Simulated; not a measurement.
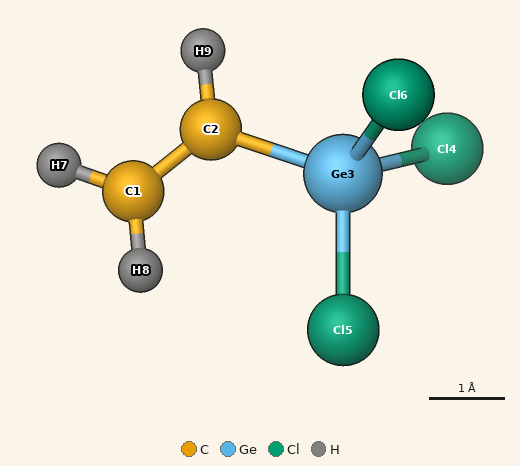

Figure 1. The starting structure (ball-and-stick view, seen at a tilt; atoms are numbered from 1 in the order of the input). Sticks mark near contacts. Bond lengths as drawn: Cl–Ge 2.13 Å, C–C 1.33 Å, C–Ge 1.92 Å and C–H 1.09 Å.

## Molecular dynamics, with input and output: C2H3Cl3Ge (part 1 of 2)

C2H3Cl3Ge, SMILES C=[CH][Ge]([Cl])([Cl])[Cl], computed with UKS r2SCAN/def2-SVP.

The geometry comes from this level: PBE0-D4/def2-TZVP. Figures and captions count atoms from 1; the log counts them from 0 in places.

**What the program printed**
```
Functional definition: r2SCAN
  name "r2SCAN"
  cite "Furness, Kaplan, Ning, Perdew & Sun, J. Phys. Chem. Lett. 11, 8208 (2020) doi:10.1021/acs.jpclett.0c02405"
  cite "Furness, Kaplan, Ning, Perdew & Sun, J. Phys. Chem. Lett. 11, 9248 (2020) doi:10.1021/acs.jpclett.0c03077"
  parent r2scan
  parameter k0 = 0.174
  parameter k1 = 0.065
  parameter a1 = 4.9479
  exchange = r2scan_x(k0 = k0, k1 = k1, a1 = a1)
  correlation = r2scan_c
1426 factors; their error is unknown
mean field evaluation 1: about -96182.2951 eV, gradient 3.4e1 eV
mean field evaluation 2: about -96173.4810 eV, gradient 5.3e1 eV
mean field evaluation 4: about -96188.0946 eV, gradient 4.1e0 eV
mean field evaluation 8: about -96188.1793 eV, gradient 1.3e-1 eV
mean field evaluation 16: about -96188.0878 eV, gradient 1.9e-4 eV
mean field -96188.08784891 eV, -3534.8470298200 hartree, gradient 4.4e-5 eV, S^2 0.000000; 0 other end points of the search recorded, 0 dependent functions left out
the calculation of the forces begins
reference -96188.08785801 eV, -3534.8470301542 hartree; 49, 49 occupied and 80, 80 virtual orbitals, 1426 factors
md step     0: t =     0.00 fs  T =  1333.3 K  F+E_penalty+E_count = -96188.08784891 eV  E_kin = 1.551120 eV  (35 SCF iters)
these checks for a lower state are left out or cut short: starts, cluster_reference, orbital_swaps, neighbouring_geometries, increment
1426 factors; their error is unknown
mean field -96188.07198066 eV, -3534.8464466725 hartree, gradient 2.3e-5 eV, S^2 0.000000; 0 other end points of the search recorded, 0 dependent functions left out
the calculation of the forces begins
reference -96188.07198975 eV, -3534.8464470066 hartree; 49, 49 occupied and 80, 80 virtual orbitals, 1426 factors
md step     1: t =     0.50 fs  T =  1255.3 K  F+E_penalty+E_count = -96188.07198066 eV  E_kin = 1.460328 eV  (36 SCF iters)
[... from here on the SCF iterations and repeated set-up lines of each step are left out, up to the last step ...]
md step     2: t =     1.00 fs  T =  1204.4 K  F+E_penalty+E_count = -96188.05010289 eV  E_kin = 1.401102 eV  (36 SCF iters)
md step     3: t =     1.50 fs  T =  1223.0 K  F+E_penalty+E_count = -96188.02501447 eV  E_kin = 1.422759 eV  (36 SCF iters)
md step     4: t =     2.00 fs  T =  1248.5 K  F+E_penalty+E_count = -96187.99666475 eV  E_kin = 1.452387 eV  (36 SCF iters)
md step     5: t =     2.50 fs  T =  1235.6 K  F+E_penalty+E_count = -96187.96808279 eV  E_kin = 1.437450 eV  (36 SCF iters)
md step     6: t =     3.00 fs  T =  1136.2 K  F+E_penalty+E_count = -96187.93570916 eV  E_kin = 1.321819 eV  (36 SCF iters)
md step     7: t =     3.50 fs  T =  1115.7 K  F+E_penalty+E_count = -96187.89517774 eV  E_kin = 1.297996 eV  (36 SCF iters)
md step     8: t =     4.00 fs  T =  1056.4 K  F+E_penalty+E_count = -96187.84381360 eV  E_kin = 1.228930 eV  (37 SCF iters)
md step     9: t =     4.50 fs  T =   972.1 K  F+E_penalty+E_count = -96187.78295534 eV  E_kin = 1.130857 eV  (36 SCF iters)
md step    10: t =     5.00 fs  T =   877.4 K  F+E_penalty+E_count = -96187.71915934 eV  E_kin = 1.020677 eV  (37 SCF iters)
md step    11: t =     5.50 fs  T =   815.8 K  F+E_penalty+E_count = -96187.65891750 eV  E_kin = 0.949025 eV  (36 SCF iters)
md step    12: t =     6.00 fs  T =   817.9 K  F+E_penalty+E_count = -96187.60409054 eV  E_kin = 0.951539 eV  (37 SCF iters)
md step    13: t =     6.50 fs  T =   800.9 K  F+E_penalty+E_count = -96187.55503428 eV  E_kin = 0.931724 eV  (38 SCF iters)
md step    14: t =     7.00 fs  T =   724.0 K  F+E_penalty+E_count = -96187.51009105 eV  E_kin = 0.842237 eV  (37 SCF iters)
md step    15: t =     7.50 fs  T =   614.7 K  F+E_penalty+E_count = -96187.47112273 eV  E_kin = 0.715122 eV  (37 SCF iters)
md step    16: t =     8.00 fs  T =   619.9 K  F+E_penalty+E_count = -96187.44361928 eV  E_kin = 0.721190 eV  (37 SCF iters)
md step    17: t =     8.50 fs  T =   569.5 K  F+E_penalty+E_count = -96187.42269295 eV  E_kin = 0.662563 eV  (38 SCF iters)
md step    18: t =     9.00 fs  T =   549.2 K  F+E_penalty+E_count = -96187.40821389 eV  E_kin = 0.638927 eV  (38 SCF iters)
md step    19: t =     9.50 fs  T =   534.1 K  F+E_penalty+E_count = -96187.39727827 eV  E_kin = 0.621375 eV  (46 SCF iters)
md step    20: t =    10.00 fs  T =   518.3 K  F+E_penalty+E_count = -96187.38005303 eV  E_kin = 0.602987 eV  (37 SCF iters)
md step    21: t =    10.50 fs  T =   496.3 K  F+E_penalty+E_count = -96187.35910109 eV  E_kin = 0.577339 eV  (38 SCF iters)
md step    22: t =    11.00 fs  T =   542.7 K  F+E_penalty+E_count = -96187.33628762 eV  E_kin = 0.631322 eV  (38 SCF iters)
md step    23: t =    11.50 fs  T =   531.2 K  F+E_penalty+E_count = -96187.31765497 eV  E_kin = 0.617986 eV  (38 SCF iters)
md step    24: t =    12.00 fs  T =   547.8 K  F+E_penalty+E_count = -96187.31522717 eV  E_kin = 0.637226 eV  (38 SCF iters)
md step    25: t =    12.50 fs  T =   547.7 K  F+E_penalty+E_count = -96187.32821956 eV  E_kin = 0.637215 eV  (38 SCF iters)
md step    26: t =    13.00 fs  T =   606.9 K  F+E_penalty+E_count = -96187.35507864 eV  E_kin = 0.706041 eV  (37 SCF iters)
md step    27: t =    13.50 fs  T =   656.5 K  F+E_penalty+E_count = -96187.38973383 eV  E_kin = 0.763697 eV  (37 SCF iters)
md step    28: t =    14.00 fs  T =   742.9 K  F+E_penalty+E_count = -96187.42084027 eV  E_kin = 0.864293 eV  (38 SCF iters)
md step    29: t =    14.50 fs  T =   763.5 K  F+E_penalty+E_count = -96187.44251638 eV  E_kin = 0.888155 eV  (37 SCF iters)
these checks for a lower state are left out or cut short: starts, cluster_reference, orbital_swaps, neighbouring_geometries, increment
1426 factors; their error is unknown
mean field -96187.45758469 eV, -3534.8238680371 hartree, gradient 2.6e-5 eV, S^2 0.000000; 0 other end points of the search recorded, 0 dependent functions left out
the calculation of the forces begins
reference -96187.45759384 eV, -3534.8238683733 hartree; 49, 49 occupied and 80, 80 virtual orbitals, 1426 factors
1426 factors; their error is unknown
mean field evaluation 256: about -96170.9472 eV, gradient 5.5e1 eV
mean field -96187.45758469 eV, -3534.8238680371 hartree, gradient 2.6e-5 eV, S^2 0.000000; 1 other end points of the search recorded, 0 dependent functions left out
the calculation of the forces begins
reference -96187.45759384 eV, -3534.8238683733 hartree; 49, 49 occupied and 80, 80 virtual orbitals, 1426 factors
md step    30: t =    15.00 fs  T =   797.0 K  F+E_penalty+E_count = -96187.45758469 eV  E_kin = 0.927186 eV  (36 SCF iters)
```

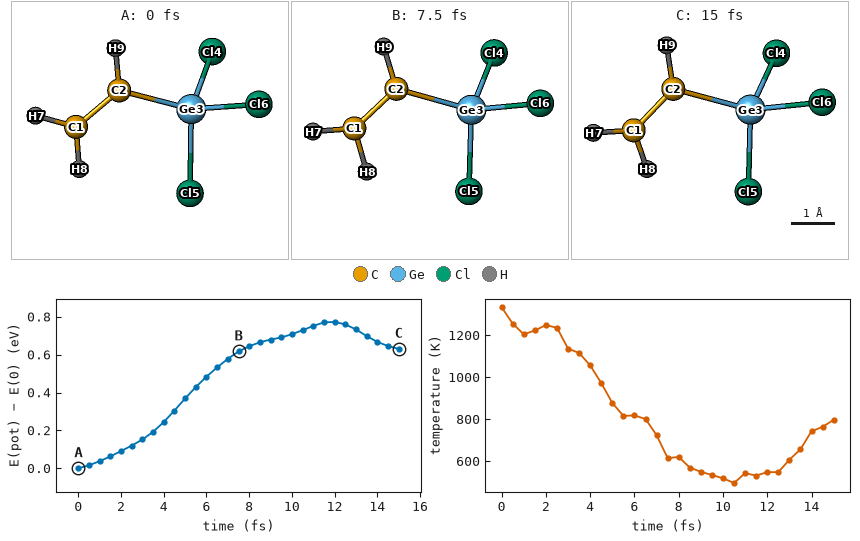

Figure 2. Frames of the molecular dynamics (ball-and-stick, seen at a tilt) above the curves, on which the letters mark them. The trajectory kept here has 31 frames over 15 fs. The temperature starts at 1333 K, ranges from 496 to 1333 K and averages 602 K over the second half. The potential energy ends 0.630 eV above its first value. After an unweighted best fit of the last frame on the first, the root-mean-square displacement is 0.17 Å.

```
Total energy: -96187.45759384 eV, -3534.8238683733 hartree
Atom 0 at     1.307469    -1.121623    -0.173996 Å, force     0.073652     0.887702    -0.058919 eV/Å
Atom 1 at     0.278260    -0.725561     0.597006 Å, force    -0.744900     0.381720     0.052976 eV/Å
Atom 2 at    -0.873704     0.788506    -0.211909 Å, force     2.174532    -0.943258     3.169386 eV/Å
Atom 3 at    -2.848243     0.344692    -0.321146 Å, force    -2.668610    -0.917207    -0.447493 eV/Å
Atom 4 at    -0.111509     1.367478    -2.026740 Å, force     0.707890     0.523085    -1.785007 eV/Å
Atom 5 at    -0.989564     2.548013     1.069026 Å, force     0.440256    -0.133157    -0.051712 eV/Å
Atom 6 at     2.177231    -1.741545     0.135135 Å, force    -0.747993    -0.100104    -0.091787 eV/Å
Atom 7 at     1.362452    -0.623569    -1.164994 Å, force     0.444637    -0.429171     0.304170 eV/Å
Atom 8 at     0.030159    -1.159423     1.620728 Å, force     0.320536     0.730389    -1.091614 eV/Å
Dipole moment:     0.315788    -0.437746    -0.002167 e Å
```

**Trajectory as extended XYZ (Å, eV, eV/Å), 31 frames, from step=0 to step=30**
```
9
Properties=species:S:1:pos:R:3:forces:R:3 step=0 time_fs=0.0 energy=-96188.08785 temperature=1333.3
C     1.2726   -1.0504   -0.0431    0.3237  -0.1587  -0.1903
C     0.2253   -0.5529    0.5982   -0.4794   0.3909   0.0256
Ge   -0.8668    0.8315   -0.1559    0.1088  -0.1597   0.1106
Cl   -2.8948    0.2002   -0.3649   -0.2687  -0.0968  -0.0258
Cl   -0.1489    1.3981   -2.0843    0.1136   0.0602  -0.2570
Cl   -0.8862    2.5716    1.0797    0.0072   0.2290   0.1728
H     1.8814   -1.8343    0.3974    0.2118  -0.2717   0.1515
H     1.5655   -0.6998   -1.0275    0.1012   0.1268  -0.3491
H    -0.0597   -0.9106    1.5833   -0.1181  -0.1200   0.3616
9
Properties=species:S:1:pos:R:3:forces:R:3 step=1 time_fs=0.5 energy=-96188.07198 temperature=1255.3
C     1.2727   -1.0537   -0.0449    0.3856  -0.0302  -0.2700
C     0.2290   -0.5598    0.5996   -0.6369   0.4357   0.0240
Ge   -0.8678    0.8318   -0.1590    0.2323  -0.2926   0.3221
Cl   -2.8923    0.2061   -0.3623   -0.3624  -0.1327  -0.0477
Cl   -0.1467    1.3969   -2.0794    0.1490   0.0870  -0.3539
Cl   -0.8905    2.5704    1.0790    0.0212   0.2321   0.1733
H     1.9037   -1.8218    0.3784    0.2446  -0.4527   0.2889
H     1.5614   -0.6939   -1.0210    0.1453   0.2127  -0.5613
H    -0.0495   -0.9389    1.5771   -0.1788  -0.0593   0.4245
9
Properties=species:S:1:pos:R:3:forces:R:3 step=2 time_fs=1.0 energy=-96188.05010 temperature=1204.4
C     1.2733   -1.0562   -0.0477    0.4895   0.0305  -0.3136
C     0.2325   -0.5667    0.6003   -0.8026   0.4411   0.1043
Ge   -0.8686    0.8320   -0.1619    0.3402  -0.4148   0.5347
Cl   -2.8896    0.2119   -0.3601   -0.4567  -0.1679  -0.0682
Cl   -0.1448    1.3954   -2.0742    0.1893   0.1180  -0.4618
Cl   -0.8943    2.5693    1.0784    0.0352   0.2317   0.1723
H     1.9260   -1.8099    0.3620    0.2334  -0.5580   0.3698
H     1.5578   -0.6874   -1.0166    0.1820   0.2877  -0.7372
H    -0.0401   -0.9676    1.5722   -0.2104   0.0316   0.3998
9
Properties=species:S:1:pos:R:3:forces:R:3 step=3 time_fs=1.5 energy=-96188.02501 temperature=1223.0
C     1.2737   -1.0582   -0.0510    0.6580   0.0377  -0.3619
C     0.2356   -0.5739    0.6009   -0.9763   0.4196   0.2411
Ge   -0.8692    0.8321   -0.1650    0.4451  -0.5275   0.7472
Cl   -2.8864    0.2178   -0.3582   -0.5606  -0.2051  -0.0892
Cl   -0.1429    1.3937   -2.0690    0.2321   0.1507  -0.5734
Cl   -0.8980    2.5683    1.0778    0.0499   0.2295   0.1700
H     1.9484   -1.7989    0.3476    0.1731  -0.5953   0.4047
H     1.5552   -0.6812   -1.0149    0.1935   0.3406  -0.8388
H    -0.0321   -0.9963    1.5694   -0.2147   0.1497   0.3003
9
Properties=species:S:1:pos:R:3:forces:R:3 step=4 time_fs=2.0 energy=-96187.99666 temperature=1248.5
C     1.2734   -1.0601   -0.0549    0.8655   0.0424  -0.4373
C     0.2384   -0.5811    0.6023   -1.1395   0.3924   0.3729
Ge   -0.8697    0.8320   -0.1682    0.5517  -0.6306   0.9661
Cl   -2.8828    0.2236   -0.3560   -0.6755  -0.2451  -0.1119
Cl   -0.1410    1.3918   -2.0641    0.2769   0.1846  -0.6891
Cl   -0.9019    2.5673    1.0772    0.0650   0.2262   0.1659
H     1.9707   -1.7876    0.3337    0.0847  -0.5969   0.4122
H     1.5522   -0.6732   -1.0155    0.1780   0.3578  -0.8597
H    -0.0248   -1.0224    1.5688   -0.2068   0.2691   0.1808
9
Properties=species:S:1:pos:R:3:forces:R:3 step=5 time_fs=2.5 energy=-96187.96808 temperature=1235.6
C     1.2728   -1.0622   -0.0588    1.1488   0.0825  -0.6513
C     0.2408   -0.5879    0.6041   -1.2697   0.3348   0.5043
Ge   -0.8704    0.8319   -0.1718    0.6587  -0.7193   1.1847
Cl   -2.8791    0.2295   -0.3537   -0.7994  -0.2879  -0.1354
Cl   -0.1394    1.3899   -2.0596    0.3223   0.2190  -0.8057
Cl   -0.9058    2.5662    1.0766    0.0805   0.2218   0.1603
H     1.9938   -1.7783    0.3194   -0.0608  -0.5371   0.3854
H     1.5490   -0.6626   -1.0212    0.1117   0.2901  -0.6861
H    -0.0186   -1.0475    1.5692   -0.1920   0.3961   0.0439
9
Properties=species:S:1:pos:R:3:forces:R:3 step=6 time_fs=3.0 energy=-96187.93571 temperature=1136.2
C     1.2726   -1.0646   -0.0621    1.4603   0.1633  -0.9697
C     0.2424   -0.5940    0.6058   -1.3368   0.2499   0.6008
Ge   -0.8712    0.8316   -0.1753    0.7652  -0.7925   1.3958
Cl   -2.8753    0.2353   -0.3513   -0.9310  -0.3326  -0.1581
Cl   -0.1383    1.3879   -2.0553    0.3686   0.2547  -0.9243
Cl   -0.9096    2.5651    1.0761    0.0958   0.2153   0.1533
H     2.0181   -1.7714    0.3042   -0.2566  -0.4303   0.3423
H     1.5453   -0.6516   -1.0312    0.0130   0.1569  -0.3651
H    -0.0138   -1.0708    1.5693   -0.1784   0.5154  -0.0750
9
Properties=species:S:1:pos:R:3:forces:R:3 step=7 time_fs=3.5 energy=-96187.89518 temperature=1115.7
C     1.2728   -1.0674   -0.0654    1.7941   0.2366  -1.2731
C     0.2437   -0.5995    0.6075   -1.3425   0.1420   0.6438
Ge   -0.8721    0.8308   -0.1786    0.8654  -0.8475   1.6000
Cl   -2.8717    0.2407   -0.3491   -1.0621  -0.3772  -0.1792
Cl   -0.1375    1.3858   -2.0509    0.4156   0.2918  -1.0458
Cl   -0.9130    2.5639    1.0757    0.1101   0.2044   0.1440
H     2.0446   -1.7668    0.2894   -0.5255  -0.2625   0.2718
H     1.5418   -0.6397   -1.0431   -0.0882  -0.0062   0.0014
H    -0.0106   -1.0924    1.5682   -0.1669   0.6186  -0.1628
9
Properties=species:S:1:pos:R:3:forces:R:3 step=8 time_fs=4.0 energy=-96187.84381 temperature=1056.4
C     1.2738   -1.0706   -0.0691    2.1219   0.3224  -1.5297
C     0.2448   -0.6047    0.6089   -1.2820   0.0113   0.6371
Ge   -0.8730    0.8294   -0.1817    0.9607  -0.8817   1.7905
Cl   -2.8683    0.2460   -0.3471   -1.1935  -0.4217  -0.1993
Cl   -0.1368    1.3838   -2.0467    0.4600   0.3275  -1.1607
Cl   -0.9165    2.5628    1.0756    0.1247   0.1867   0.1308
H     2.0730   -1.7630    0.2775   -0.8499  -0.0534   0.1707
H     1.5391   -0.6261   -1.0563   -0.1826  -0.2000   0.3911
H    -0.0076   -1.1124    1.5664   -0.1593   0.7088  -0.2306
9
Properties=species:S:1:pos:R:3:forces:R:3 step=9 time_fs=4.5 energy=-96187.78296 temperature=972.1
C     1.2752   -1.0743   -0.0733    2.3498   0.4479  -1.7185
C     0.2459   -0.6096    0.6102   -1.1762  -0.1134   0.5743
Ge   -0.8739    0.8280   -0.1844    1.0638  -0.9095   1.9638
Cl   -2.8649    0.2511   -0.3455   -1.3304  -0.4671  -0.2187
Cl   -0.1362    1.3819   -2.0429    0.5010   0.3605  -1.2651
Cl   -0.9201    2.5616    1.0755    0.1391   0.1698   0.1188
H     2.1003   -1.7588    0.2671   -1.1440   0.1214   0.0779
H     1.5343   -0.6132   -1.0700   -0.2472  -0.3876   0.7344
H    -0.0044   -1.1297    1.5644   -0.1558   0.7780  -0.2670
9
Properties=species:S:1:pos:R:3:forces:R:3 step=10 time_fs=5.0 energy=-96187.71916 temperature=877.4
C     1.2769   -1.0783   -0.0779    2.4229   0.6122  -1.8450
C     0.2467   -0.6149    0.6123   -1.0199  -0.2284   0.4432
Ge   -0.8751    0.8265   -0.1869    1.1706  -0.9424   2.1258
Cl   -2.8617    0.2561   -0.3443   -1.4670  -0.5113  -0.2374
Cl   -0.1358    1.3801   -2.0394    0.5396   0.3901  -1.3608
Cl   -0.9234    2.5603    1.0751    0.1522   0.1595   0.1114
H     2.1229   -1.7558    0.2563   -1.3681   0.2463   0.0068
H     1.5256   -0.6024   -1.0843   -0.2740  -0.5555   1.0285
H    -0.0015   -1.1463    1.5622   -0.1564   0.8294  -0.2727
9
Properties=species:S:1:pos:R:3:forces:R:3 step=11 time_fs=5.5 energy=-96187.65892 temperature=815.8
C     1.2788   -1.0822   -0.0825    2.3496   0.8021  -1.9159
C     0.2470   -0.6204    0.6148   -0.8219  -0.3211   0.2543
Ge   -0.8764    0.8251   -0.1893    1.2753  -0.9769   2.2859
Cl   -2.8590    0.2608   -0.3432   -1.5999  -0.5535  -0.2556
Cl   -0.1356    1.3782   -2.0362    0.5772   0.4182  -1.4525
Cl   -0.9267    2.5590    1.0747    0.1649   0.1506   0.1043
H     2.1402   -1.7538    0.2446   -1.5094   0.3186  -0.0334
H     1.5146   -0.5932   -1.0974   -0.2683  -0.6943   1.2582
H     0.0017   -1.1614    1.5599   -0.1676   0.8562  -0.2453
```

Timing: the run behind this (9 atoms in its input) took 4.5 min on 4 threads of Arm Neoverse V1. The command was `dft run in.yaml --threads 4 --pin off --events-out ev --progress --plain --max-ram 11315MiB`. The host was shared with other jobs. The program was a development build.
